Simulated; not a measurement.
# Bands by layer and vacuum level of monolayer TiIN, part 3 of 4

Wanted: the bands by layer, the work function or ionisation potential, and valence spectra of monolayer TiIN.

DFT, r2SCAN, plane-wave PAW, default files, scalar-relativistic (the session's first sound run).

So far, gap on the k-mesh (eV): step 2 (the crystal that the slab is cut from) 0.335.

## 4. Bands by layer (continued)

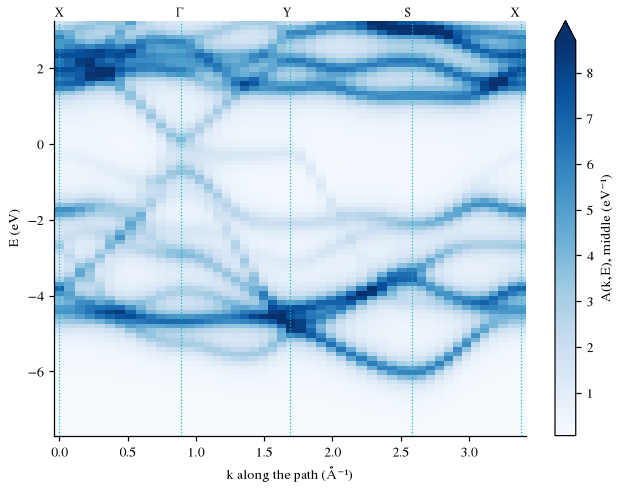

A(k,E), middle over k along the path and E. Zero: valence-band maximum.

Peaks of A(k,E) at the labelled points: for each region the eleven nearest the zero at most, each over 6 % of that point's highest, and the highest may be left out; weight and spread sum the levels within three half widths or 0.3 eV, so near peaks share levels. Peaks of the spectral function, the first 40 of 101 rows:

```
point  weight on  E (eV)  A (1/eV)  weight near the peak  rms spread of levels (eV)
    X      total   -4.65     8.957                     8                       0.15
    X      total   -4.41     9.279                    12                      0.359
    X      total   -3.83      7.71                     8                      0.282
    X      total   -2.69      7.08                     4                          0
    X      total   -1.77     6.949                     4                          0
    X      total   -0.31     6.759                     4                          0
    X      total    1.55     8.344                     8                      0.198
    X      total    1.93     9.162                    12                       0.34
    X      total    2.37     8.862                    12                      0.371
    X      total    2.83     7.863                     8                      0.237
    X        top   -4.67     2.764                 2.165                      0.138
    X        top   -2.69      1.92                 1.152                          0
    X        top   -1.77     0.675                 0.324                          0
    X        top   -0.31     2.996                 1.856                          0
    X        top    1.55      0.71                 0.628                      0.197
    X        top    1.93     0.689                 0.785                      0.314
    X        top    2.37     0.515                 0.993                      0.402
    X        top    2.83     0.955                 0.701                      0.197
    X     middle   -4.39      5.55                 7.598                      0.336
    X     middle   -3.83     6.946                 6.611                      0.277
    X     middle   -2.69     3.255                 1.705                          0
    X     middle   -1.77      5.61                 3.358                          0
    X     middle   -0.31     0.772                 0.292                          0
    X     middle    1.57     6.949                 6.771                      0.198
    X     middle    1.93     7.815                 10.46                      0.341
    X     middle    2.37     7.845                 10.04                       0.36
    X     middle    2.83     5.969                 6.609                      0.235
    Γ      total   -4.67     6.998                     4                      0.017
    Γ      total   -3.89     4.016                     2                          0
    Γ      total   -2.87     6.677                     4                      0.053
    Γ      total   -2.27     4.341                     4                      0.279
    Γ      total   -1.23     6.667                     6                       0.26
    Γ      total   -0.65     6.178                     6                      0.285
    Γ      total    0.05     6.626                     6                      0.269
    Γ      total    1.93     7.661                     6                      0.184
    Γ      total    2.31     6.133                    10                      0.345
    Γ      total    2.67     7.688                     6                      0.181
    Γ        top   -5.27     0.476                 0.282                      0.094
    Γ        top   -3.87     0.544                 0.279                          0
    Γ        top   -2.83     1.431                 1.499                      0.288
```

The DOS has structure finer than the step of the table below, so its rows give means over 1 eV, whole bins alone (the curve runs from -17.8 to 3.44 eV). Peaks (eV: height): total -4.2: 8.69, 1.6: 8.49, 2.2: 8.30, 3.0: 7.59; I 5p -4.2: 2.66, -2.6: 4.08, -2.2: 4.81, -1.2: 3.19; N 2p -5.5: 2.06, -4.6: 4.18, -1.7: 2.22, 3.1: 1.18; Ti 3d -4.2: 2.31, 1.6: 7.42, 2.2: 6.86, 3.0: 5.03; I 5s -12.8: 4.41.

* holds the states left over by the projection beside any projected weight of its own. Table of DOS by E, zero at the valence-band maximum; means over each step; 7 of 8 lines; values in states/eV/cell:

```
E (eV)  total     I 5p     N 2p   Ti 3d     I 5s    Ti 4s   Ti 4p*
   -17      0        0        0       0        0        0        0
   -16  0.492   9.9e-4  0.00301  0.0183  0.00452    0.164  0.00681
   -15   2.64  0.00480   0.0185   0.314   0.0138    0.274   0.0501
   -14  0.863  0.00159  0.00340   0.107  0.00317   0.0167   0.0196
   -13   2.43   0.0244  0.00866  0.0448     2.21   0.0840  0.00445
   -12   1.57   0.0147  0.00442  0.0475     1.48   0.0157  0.00176
   -11      0        0        0       0        0        0        0
   -10      0        0        0       0        0        0        0
    -9      0        0        0       0        0        0        0
    -8      0        0        0       0        0        0        0
    -7      0        0        0       0        0        0        0
    -6  0.981   0.0347    0.588   0.233  0.00594    0.105   0.0111
    -5   3.56    0.409     2.02   0.869   0.0223    0.158   0.0649
    -4   6.21     1.77     2.56    1.64   0.0381   0.0871   0.0833
    -3   3.86     2.19    0.821   0.656   0.0390   0.0775   0.0452
    -2   5.69     3.34     1.47   0.746   0.0150   0.0435   0.0542
    -1   3.10     2.17    0.572   0.283   0.0131   0.0147   0.0397
     0  0.638    0.479   0.0320   0.119   1.6e-5   5.2e-6  0.00760
     1   2.52    0.189    0.140    2.14  0.00238  0.00496   0.0267
     2   6.83    0.457    0.507    5.68   0.0142   0.0470   0.0913
```

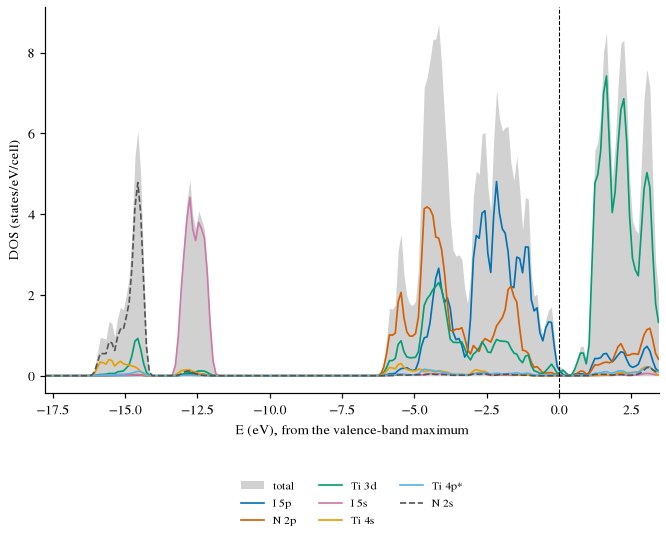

DOS, plotted against E.

Sums over each group's atoms; a table of it gives point samples, which can step over narrow peaks. DOS of the group against E, zero at the valence-band maximum; 7 of 12 lines; values in states/eV:

```
E (eV)  other layers: I 5p  layer 1: I 5p  layer 3: N 2p  layer 2: N 2p  layer 3: Ti 3d  layer 2: Ti 3d  other layers: I 5s
 -17.5                   0              0              0              0               0               0                   0
 -15.0             0.00217        0.00217        0.00924        0.00924          0.0865          0.0865             0.00594
 -12.5              0.0249         0.0249        0.00556        0.00556          0.0532          0.0532                1.79
 -10.0                   0              0              0              0               0               0                   0
  -7.5                   0              0              0              0               0               0                   0
  -5.0              0.0987         0.0987          0.561          0.561           0.244           0.244             0.00874
  -2.5                1.77           1.77          0.450          0.450           0.331           0.331              0.0177
   0.0               0.129          0.129         0.0118         0.0118          0.0573          0.0573                   0
   2.5               0.116          0.116          0.265          0.265            1.70            1.70             0.00495
```

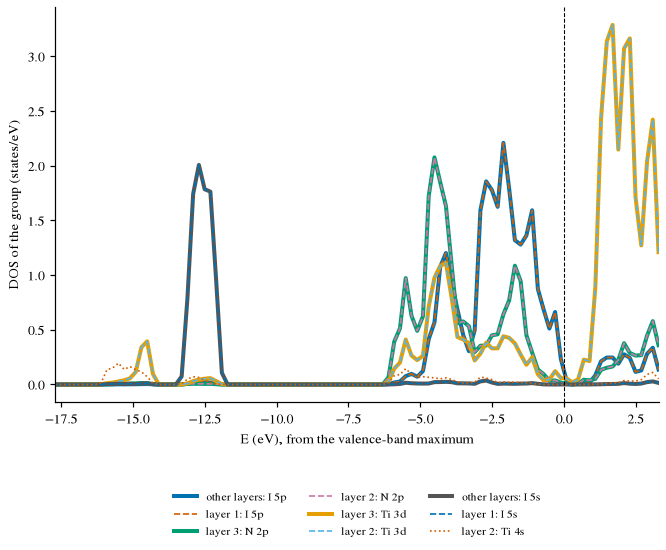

DOS of the group against E.

This run's widths, added to any smearing of the DOS itself: Gaussian 0.3 eV, Lorentzian 0.1 eV plus 0.05 an eV of depth. Intensity against binding energy, zero at the valence-band maximum; values in % of the maximum within 13 eV:

```
binding energy (eV)  21.2 eV  60 eV  1486.7 eV  5950 eV
                  0     7.33   4.54       11.3     10.2
                  2     77.8   51.1       97.4     87.3
                  4     87.0   85.5       56.0     46.0
                  6     14.9   15.9       4.97     3.53
                  8    0.969   1.13       1.43     1.45
                 10    0.389  0.823       2.88     3.36
                 12        -   4.56       42.8     56.4
                 14        -   11.4       23.1     16.4
                 16        -   5.66       10.4     5.44
```

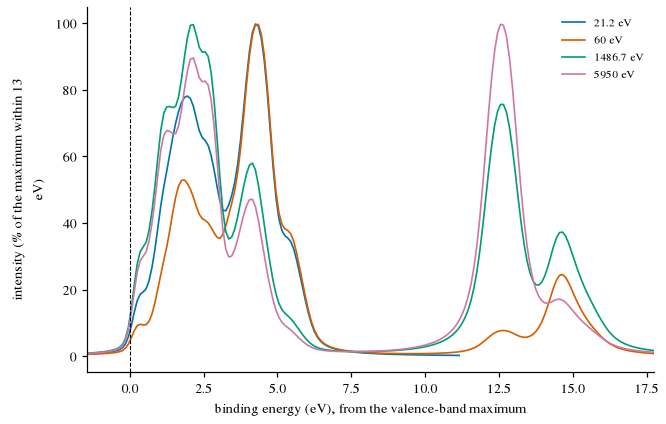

Intensity against binding energy.

Maxima picked by a test of local sharpness, so broad peaks and shoulders can be missing; peaks within 0.45 eV of a curve's cut are left out. Valence peaks, by row:

```
photon energy (eV)  binding energy (eV)  height (% of the maximum within 13 eV)  main shell  its share (%)
              21.2                4.281                                     100        N 2p          54.59
              21.2                1.931                                   78.18        I 5p          50.41
                60                14.63                                   24.63        N 2s          65.63
                60                12.63                                   7.765        I 5s          52.44
                60                4.331                                     100       Ti 3d           50.6
                60                1.831                                   53.08        N 2p          45.71
              1487                14.63                                   37.43        N 2s          83.34
              1487                12.58                                    75.9        I 5s           94.9
              1487                4.131                                   58.18        I 5p          80.92
              1487                2.131                                     100        I 5p          94.62
              1487                1.331                                   75.09        I 5p          94.62
              5950                14.53                                   17.17        N 2s          59.02
              5950                12.58                                     100        I 5s          98.07
              5950                4.131                                   47.37        I 5p          92.63
              5950                2.131                                   89.96        I 5p          98.05
              5950                1.281                                   67.87        I 5p           97.8
```

From the valence-band maximum. Table of planar mean, electrostatic potential by z:

```
z (Å)  planar mean, electrostatic potential (eV)
    0                                       5.53
    1                                       5.53
    2                                       5.53
    3                                       5.53
    4                                       5.53
    5                                       5.50
    6                                       4.76
    7                                      -1.10
    8                                      -1.29
    9                                      -1.94
   10                                      -11.8
   11                                      -9.07
   12                                      0.986
   13                                     -0.979
   14                                      0.628
   15                                       5.28
   16                                       5.52
   17                                       5.53
   18                                       5.53
   19                                       5.53
   20                                       5.53
```

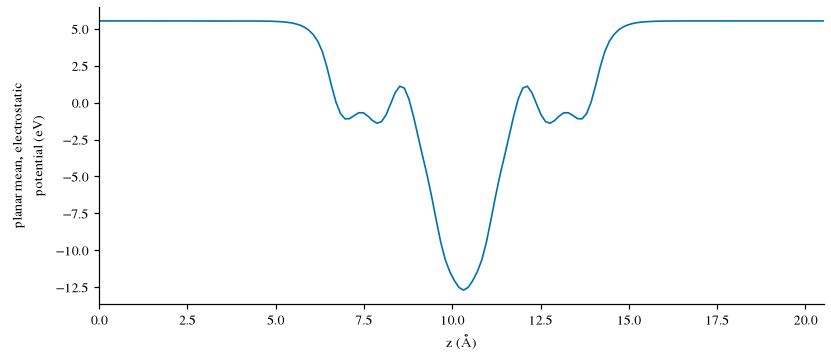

Planar mean, electrostatic potential against z.

The intensity has structure finer than the step of the table below, so its rows give means over 2 eV, whole bins alone (the curve runs from -17.8 to 1.44 eV). Peaks (eV: height): Ti L-alpha -14.7: 14.6, -4.3: 99.9; N K -4.4: 99.9, -1.8: 53.6; N K, E along x -4.5: 117; N K, E along y -4.4: 85.9; N K, E along z -4.3: 97.8, -1.9: 91.8.

Shapes are the site's partial DOS without matrix elements, which overweights lines from ligand s bands. Table of intensity by emission energy less the core level's binding energy, zero at the valence-band maximum; means over each step; values in % of the unpolarised maximum:

```
emission energy less the core level's binding energy (eV)  Ti L-alpha    N K  N K, E along x  N K, E along y  N K, E along z
                                                      -16        4.89  0.298           0.297           0.336           0.261
                                                      -14        9.40  0.447           0.384           0.479           0.478
                                                      -12        3.17  0.414           0.320           0.313           0.609
                                                      -10        1.03  0.500           0.507           0.568           0.425
                                                       -8        1.89   1.47            1.50            1.88            1.02
                                                       -6        23.4   27.5            27.0            40.1            15.4
                                                       -4        78.2   73.0            80.5            68.2            70.2
                                                       -2        44.0   42.2            33.9            30.3            62.3
                                                        0        8.90   5.93            5.80            6.41            5.58
```

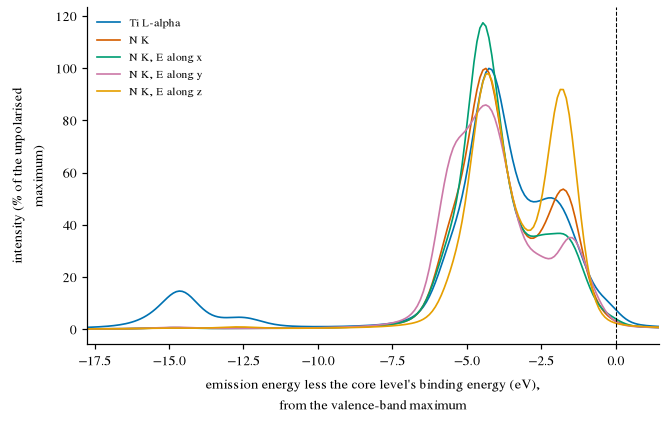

Intensity against emission energy less the core level's binding energy.

Window up to 3.4 eV. Shell moments, by row:

```
element  shell  occupied states an atom  centre of occupied part (eV)  rms width of occupied part (eV)  centre up to the window's top (eV)  rms width up to the window's top (eV)
      I     5s                    1.921                        -12.29                            1.732                               -12.1                                  2.399
      I     5p                    5.212                        -2.437                            1.386                              -2.013                                  1.893
     Ti     4s                   0.5194                        -9.913                            5.386                              -8.058                                   6.69
     Ti    4p*                   0.1942                         -5.71                            4.835                               -2.42                                  5.512
     Ti     3d                    2.523                        -4.699                            3.548                            0.002483                                  3.775
      N     2s                     1.57                        -14.34                            2.249                              -13.57                                  4.176
      N     2p                    4.049                        -3.744                            1.545                               -2.81                                  2.656
```

The spectra weight each projected shell by its atomic cross section (Dirac–Hartree–Slater) and angular factor, for unpolarised light with the analyser at 54.7° from the beam. Broadening, on top of any smearing of the DOS itself: a Gaussian of 0.3 eV and a Lorentzian of 0.1 eV plus 0.05 times the binding energy (full widths), Fermi edge at 300 K. Each atom is damped by exp[−depth/(λ cos θ)], θ = 0° from the normal, λ from the universal curve. Curves are cut 10 eV under the photon energy, above any shell that the free atom's threshold puts out of reach, or at the lower edge of the window: 11.2 eV at 21.2 eV, 17.8 eV at 60 eV, 17.8 eV at 1486.7 eV and 17.8 eV at 5950 eV. A star in tables and legends marks shells that hold the states left over by the projection (0.6 % of the filled ones), a stand-in for orbitals that the files don't project on. Dipole terms alone, which is rough above 3 keV; no background, satellites or final-state effects.

Share of each shell in the spectrum's area (%), by photon energy:

```
shell  21.2 eV  60 eV  1486.7 eV  5950 eV
 I 5s      0.0    2.2       25.7     37.9
 I 5p     36.1    5.9       55.3     55.8
Ti 4s      0.1    0.3        1.6      1.5
Ti 3d     20.2   45.1        3.2      0.2
 N 2s      0.0    9.7       12.5      4.5
 N 2p     43.6   36.7        1.6      0.1
```

Regions along c: top from 11.8 to 17.2 Å, middle from 8.9 to 11.8 Å.

States with weight above 0.08 nearest the zero at X of the zone, within the window kept, -6.0 to 3.2 eV (levels that the program groups as degenerate share a row):

```
E (eV)  weight, total  weight, top  weight, middle  spin
 -1.76           2.00         0.16            1.68  down
 -1.76           2.00         0.16            1.68    up
 -0.30           2.00         0.93            0.15  down
 -0.30           2.00         0.93            0.15    up
  1.54           2.00         0.17            1.67  down
  1.54           2.00         0.17            1.67    up
  1.93           2.00         0.15            1.72  down
  1.93           2.00         0.15            1.72    up
  2.37           2.00         0.08            1.84  down
  2.37           2.00         0.08            1.84    up
```

States with weight above 0.08 nearest the zero at Y of the zone, within the window kept, -6.0 to 3.2 eV (levels that the program groups as degenerate share a row):

```
E (eV)  weight, total  weight, top  weight, middle  spin
 -2.11           2.00         0.70            0.60  down
 -2.11           2.00         0.70            0.60    up
 -0.24           2.00         0.82            0.36  down
 -0.24           2.00         0.82            0.36    up
  1.48           2.00         0.16            1.69  down
  1.48           2.00         0.16            1.69    up
  2.19           2.00         0.14            1.72  down
  2.19           2.00         0.14            1.72    up
  2.90           2.00         0.17            1.67  down
  2.90           2.00         0.17            1.67    up
```

States with weight above 0.08 nearest the zero at S of the zone, within the window kept, -6.0 to 3.2 eV (levels that the program groups as degenerate share a row):

```
E (eV)  weight, total  weight, top  weight, middle  spin
 -2.21           2.00         0.88            0.23  down
 -2.21           2.00         0.88            0.23    up
 -2.10           2.00         0.54            0.94  down
 -2.10           2.00         0.54            0.94    up
  1.28           2.00         0.12            1.77  down
  1.28           2.00         0.12            1.77    up
  2.17           2.00         0.10            1.80  down
  2.17           2.00         0.10            1.80    up
  3.04           2.00         0.08            1.84  down
  3.04           2.00         0.08            1.84    up
```

The largest force component on a free atom is 0.055 eV/Å, a little over the usual target of 0.03 eV/Å. The starting moments died away, so the state found is non-magnetic.

Cost of the run (SCF, states at listed k-points, fields at the nuclei and DOS, r2SCAN, spin-polarised, TiIN, 6 atoms, k-mesh 8×8×1, cutoff 500 eV): 2.4 min of wall time on 4 threads of Intel Xeon Platinum 8375C at 2.90GHz (Ice Lake), shared host.

(Continued in part 4 of 4.)

[Logs are printed without paths, hosts, clocks, repeated set-up lines and the standing remarks that a program may print on its own settings, such as how far it seeks lower states.]

[Hosts, paths, dates, database ids (printed as entryN), source tags and the programs' standing remarks are cut or masked in the printed files.]

[Maps of the electrostatic potential energy from the program leave out the sawtooth potential of an applied field or a dipole correction, so their vacuum need not be flat; work functions include it.]
